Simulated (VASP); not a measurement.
# InSe: density of states

InSe (space group R3m, No. 160), a = 4.043 Å and c = 25.913 Å. An r²SCAN calculation by VASP (10 × 10 × 10 k-points). The cell was relaxed with r²SCAN. Zero is the top of the valence band.

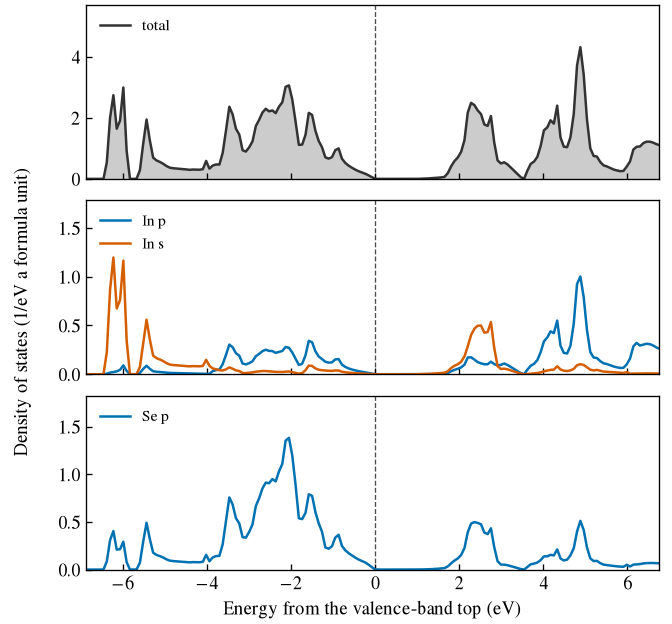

Between 0 and 0.88 eV the mesh has no states: that is the gap. The filled states reach without a break from zero down to about −5.6 eV and hold 6 electrons a formula unit; taken together they are mainly Se p (about 35 %). The next group, from −6.4 to −5.9 eV, holds 1 electron: mainly In s (about 40 %). The run's other 12 electrons a formula unit lie deeper. Gaps from r²SCAN tend to be too small. Just above the gap the states are so sparse that the curve seems empty up to about 1.4 eV. The curves by orbital and the shares of the total count only what lies inside spheres round the atoms; the rest lies between them. Spin–orbit coupling is left out; with In in the crystal it would split and shift some of these bands, gaps included. InSe is reported in other crystal structures too.

The run (VASP, SCF and DOS, r2SCAN, InSe, 4 atoms, k-mesh 10×10×10, cutoff 400 eV) took 2.8 min on 4 MPI ranks of Intel Xeon 6975P-C (Granite Rapids), shared host.
